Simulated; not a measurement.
# The band structure of SnO₂, by element

Cassiterite (SnO₂) (space group P4₂/mnm, No. 136), a = 4.738 Å and c = 3.187 Å. An LDA calculation by the program (a plane-wave cutoff of 420 eV and 6 × 6 × 8 k-points). The size of the dots shows how much of each state lies on each element, as shares of the weight projected on atoms.

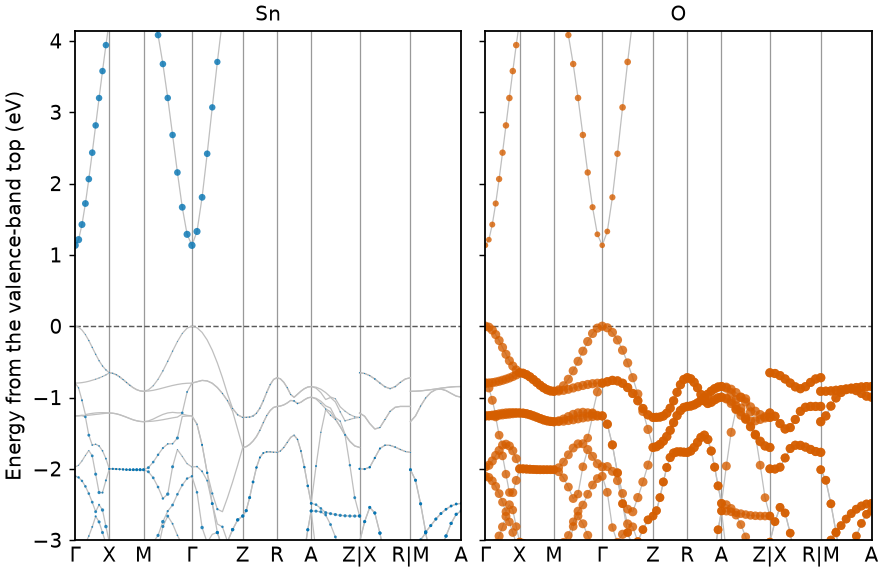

At the valence-band top, at Γ, nearly all of the weight lies on O. At the conduction-band bottom, at Γ, 63 % of the weight lies on Sn and 37 % on O. Both band edges lie at Γ on this path. The gap is 1.13 eV and direct on this path, to within 0.01 eV. LDA as a rule gives too small a gap, so the measured one is probably larger. No spin–orbit coupling is included, which for Sn changes the bands noticeably.

Measured cost: 17 s on 2 threads of Intel Xeon Platinum 8259CL at 2.50GHz (Skylake/Cascade Lake), shared host (SCF, bands and DOS, LDA, SnO2, 6 atoms, k-mesh 6×6×8, cutoff 420 eV, dense mesh 10×10×14).
